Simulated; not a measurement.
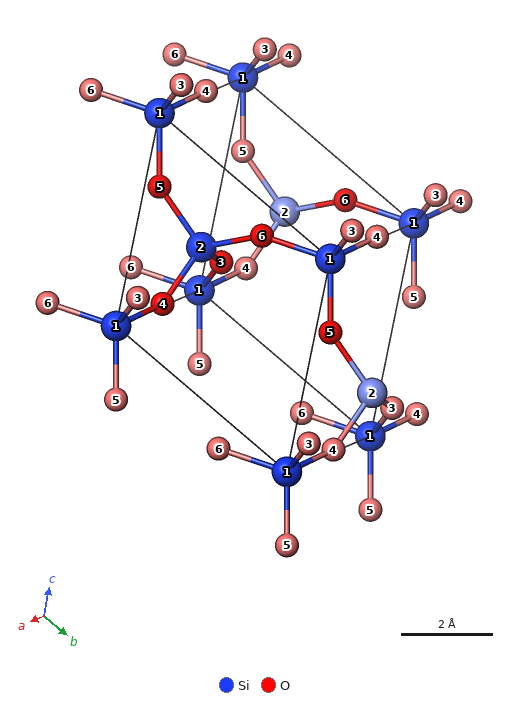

Fig. 1: The structure as given in the input (ball-and-stick view of the cell of the calculation, seen slightly off an axis; neighbours outside the cell are drawn fainter; atoms are numbered from 1 in the order of the input). An atom can appear more than once, as a periodic image. Near neighbours in the periodic cell (some may lie outside the picture): Si has 4 O at 1.62 Å; O has 2 Si at 1.62 Å.

# SiO2: single-point calculation

The run: single-point calculation of SiO2 (6 atoms in the cell). Method and program: DFT PBEsol, scalar-relativistic, plane waves, PAW, no spin polarisation.

The structure was made by swapping elements on the sites of another compound; it need not be a known phase. It belongs to a series of runs on one base structure; here: band edges sought over the zone. Figures and captions count atoms from 1; the log counts them from 0 in places.

**The program's output**
```
Engine: dft, x86_64-unknown-linux-gnu
Pseudopotentials: kind: paw
Pseudopotential: Si, paw, valence charge 4, recommended cutoff 420 eV (normal), Si.paw
Pseudopotential: O, paw, valence charge 6, recommended cutoff 420 eV (normal), O.paw
Functional definition: PBEsol
  exchange = pbesol_x
  correlation = pbesol_c
Crystal: 6 atoms, lattice volume = 90.806 Å³
Basis set: ecut = 420 eV, 1785 PW (Γ), exchange–correlation on 72×72×72 points (8 copies of the dense FFT grid, shifted against one another)
Bands: 22, of which v1, the nominal top of the filled ones, is band 16 counted from 1 (15 counted from 0)
Symmetry: 8 space group operations
Space group: I-42d (ITA 122), of the structure as read, at distance tolerance 4.5e-5 Å
k-points: 59 of 512 (time reversal used)
Non-local potential: Si, projectors of the file, l = 0: 2, l = 1: 2, l = 2: 2
Non-local potential: O, projectors of the file, l = 0: 2, l = 1: 2, l = 2: 1
PAW form: soft (Blöchl's): semilocal exchange-correlation on the pseudo side does not see the compensation charge
PAW frozen core: Si, regenerated for the run's functional, and the local potential with it (the file was generated under x = pbe(κ = 0.804, μ = 0.2195149727645171), c = pbe(β = 0.06672455060314922))
PAW frozen core: O, regenerated for the run's functional, and the local potential with it (the file was generated under x = pbe(κ = 0.804, μ = 0.2195149727645171), c = pbe(β = 0.06672455060314922))
PAW one-centre angular grid: Si, 110 points (default); XC on 64 Gauss nodes
PAW one-centre angular grid: O, 110 points (default); XC on 64 Gauss nodes
Initial density: read from a saved state, or passed on in memory by an earlier SCF of this step, an earlier step, the calling program or the single point that the run made first
Initial wavefunctions: pseudopotential atomic-orbital guess
Functional: x = pbesol(κ = 0.804, μ = 0.12345679012345678), c = pbesol(β = 0.046)
iter 1 solved again at ethr=2.24e-7 eV; its pass at ethr=3.10e-3 eV (dr2=7.18e-5 eV) is discarded
SCF iter   1: F=—  HF=-3493.246974 eV  |F-HF|=—  |Δ(HF+E_count)|=         —  Δρ=2.02e-6  dr2=1.64e-9  ethr=2.24e-7  ⟨swp⟩=3.0  Hψ=11695  notcnv=0
eigensolver tolerance schedule: the retry pair's looser diagonalisation over-reported the residual by 43688.80 of it (diagonalisation noise at an unbounded share of the residual, at the tolerance the schedule requests for it); recorded, not acted on — ethr = c·dr2/N_el stays at c = 1.0e-1
preconditioner: auto → none  [insulator: Δε(μ)=5.822 eV  Ē_g=16.489 eV  σ=0.020 eV  W_gap=1.00  n_scr=14 (ndim 8)  ℏωp=22.0 eV  f_vac=0.250  D(μ)=0.00/eV (n_scr^D=0)  ε∞_Penn≈2.8]
SCF iter   2: F=-3493.246974 eV  HF=-3493.246974 eV  |F-HF|=1.76e-9  |Δ(HF+E_count)|=   2.54e-8  Δρ=1.64e-6  dr2=1.81e-9  ethr=5.14e-12  ⟨swp⟩=7.7  Hψ=6266  notcnv=0
SCF 1 converged in 2 iterations: F = -3493.246974 eV  dr2 = 1.81e-9
  greatest PAW one-centre occupation: 0.860 electrons in one spin orbital (limit 2), on the O atom at site 4 (counted from 0), in its partial waves of l = 0
NSCF: frozen V_eff on 30 k-points
NSCF: frozen V_eff on 30 k-points
NSCF: frozen V_eff on 7 k-points
NSCF: frozen V_eff on 6 k-points
NSCF: frozen V_eff on 3 k-points
NSCF: frozen V_eff on 3 k-points
NSCF: frozen V_eff on 3 k-points
NSCF: frozen V_eff on 3 k-points
SCF converged after 2 iterations
Free energy (F): -3493.246974 eV
Harris-Foulkes:  -3493.246974 eV  (|F-HF|=1.76e-9)
Internal energy: -3493.246974 eV  (E = F + TS)
E sigma→0 (E₀):  -3493.246974 eV
Fermi energy:    3.529389 eV
--- Per-component energies (eV) ---
  E_band       = -192.928778
  E_kinetic    = 801.536838
  E_local      = -2344.880658  (includes V_loc(G=0)·N_el)
  E_nonlocal   = 241.975873
  E_hartree    = 865.887537
  E_xc         = -402.821570
  E_vxc        = -470.263325  (∫ρ·V_xc dr)
  E_paw        = -1611.827115  (= ΣΔE_a)
  E_vpaw       = -153.081210  (= ΣTr[D̂ρ^β])
  E_aug_tail   = 0.010426  (compensation charges beyond the density's cutoff)
  E_ewald      = -1043.332578
  E_core_change = 0.204273  (= ΣΔE_core)
  E_smearing   = -0.000000  (= −TS)
  E_closure    = 0.000000  (closes the sum)
  Σ components = -3493.246974   (vs F -3493.246974, Δ=0.00e0)
--- Forces (eV/Å), atoms counted from 1 ---
  atom   1  Si     0.00000000    -0.00000000     0.00000000
  atom   2  Si     0.00000000     0.00000000     0.00000000
  atom   3  O     -0.00315623     0.00000000     0.00000000
  atom   4  O     -0.00000000     0.00315623    -0.00000000
  atom   5  O      0.00315623     0.00000000    -0.00000000
  atom   6  O     -0.00000000    -0.00315623    -0.00000000
  max |Σ_I F_I| component: 3.12e-17 eV/Å
--- Stress (GPa, compression-positive) ---
        0.032921      -0.000000       0.000000
        0.000000       0.032921       0.000000
       -0.000000       0.000000       0.005674
  P = ⅓ Tr σ = 0.0238 GPa (0.238 kbar)
--- Band table (eV; the first three rows and the last of 59) ---
  k-point 0: bands = ["-18.4540", "-16.3779", "-16.3779", "-16.3144", "-8.5802", "-4.8775", "-4.8775", "-4.6017", "-1.9061", "-1.4615", "-0.9625", "-0.9625", "-0.9061", "-0.0881", "0.6182", "0.6182", "6.4406", "9.2842", "11.0674", "11.0674", "11.1704", "12.4648"]
  k-point 1: bands = ["-18.3907", "-16.4827", "-16.3816", "-16.3225", "-8.4185", "-5.0173", "-4.7991", "-4.5178", "-1.9481", "-1.4092", "-1.1552", "-0.9728", "-0.9644", "-0.0529", "0.5706", "0.5732", "6.7722", "9.4777", "10.5327", "10.9544", "11.7427", "12.2274"]
  k-point 2: bands = ["-18.2058", "-16.7626", "-16.3895", "-16.3440", "-7.9713", "-5.3734", "-4.5914", "-4.3582", "-2.0579", "-1.5273", "-1.3069", "-1.1478", "-0.9400", "-0.0246", "0.4500", "0.4657", "7.6307", "9.9245", "10.2065", "10.7557", "11.9871", "12.0924"]
  k-point 58: bands = ["-17.5356", "-17.5356", "-16.4116", "-16.4116", "-6.4265", "-6.4265", "-4.2953", "-4.2953", "-1.8530", "-1.8530", "-1.4587", "-1.4587", "-0.8493", "-0.8493", "0.3042", "0.3042", "9.4340", "9.4340", "10.7186", "10.7186", "12.1469", "12.1469"]
```

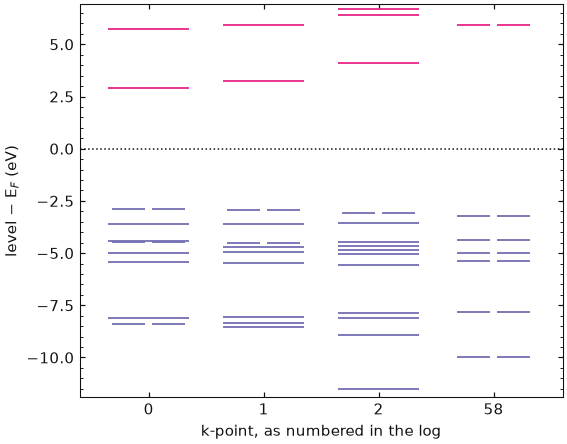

Fig. 2: Kohn–Sham levels near the Fermi level (dotted) at the few k-points that the log prints; levels within 0.02 eV of each other stand side by side. Among these points the highest filled and lowest empty levels are 5.82 eV apart, which is the gap on the mesh.

This output came from the following input.

**The input**
```yaml
crystal:
  lattice:
    - [-2.4876384353, 2.4876384353, 3.668421002]
    - [2.4876384353, -2.4876384353, 3.668421002]
    - [2.4876384353, 2.4876384353, -3.668421002]
  atoms:
    - { symbol: Si, position: [0.0, 0.0, 0.0] }
    - { symbol: Si, position: [0.75, 0.25, 0.5] }
    - { symbol: O, position: [0.375, 0.2224692768, 0.3474692768] }
    - { symbol: O, position: [0.7775307232, 0.125, 0.1525307232] }
    - { symbol: O, position: [0.875, 1.0275307232, 0.6525307232] }
    - { symbol: O, position: [-0.0275307232, 0.625, 0.8474692768] }
basis:
  ecutwfc: 420
kpoints:
  mp_grid: { grid: [8, 8, 8] }
  band_path: { path: [VBM, CBM], npoints: 2 }
hamiltonian:
  xc: pbesol
scf:
  occupations: { method: gaussian, width: 0.02 }
output:
  forces: true
  stress: true
  eigenvalues: true
checkpoint:
  read: start.run
  write: ck
  compress: false
  write_wavefunctions: false
  write_every: 100000
```

Run as:
```bash
dft run input.yaml --threads 1 --pin off --max-ram 2560MiB --backend cpu --events-out ev --progress --plain --runs-dir out
```

**Summary**

| quantity | value |
| --- | --- |
| outcome | converged |
| space group (tolerance 0.01 Å) | I-42d (122) |
| electrons treated | 32 |
| free energy | −3493.2470 eV |
| Fermi energy | 3.529 eV |
| gap on the k-point mesh | 5.82 eV |
| gap on the band path | 5.82 eV |
| pressure | 0.02 GPa |
| largest force (length of the vector) | 0.003 eV/Å |
| hardware | 1 thread of AMD EPYC (Zen 5), 16 GiB of memory available, shared host |
| wall time | 4.8 s |
| peak memory | 0.51 GiB |
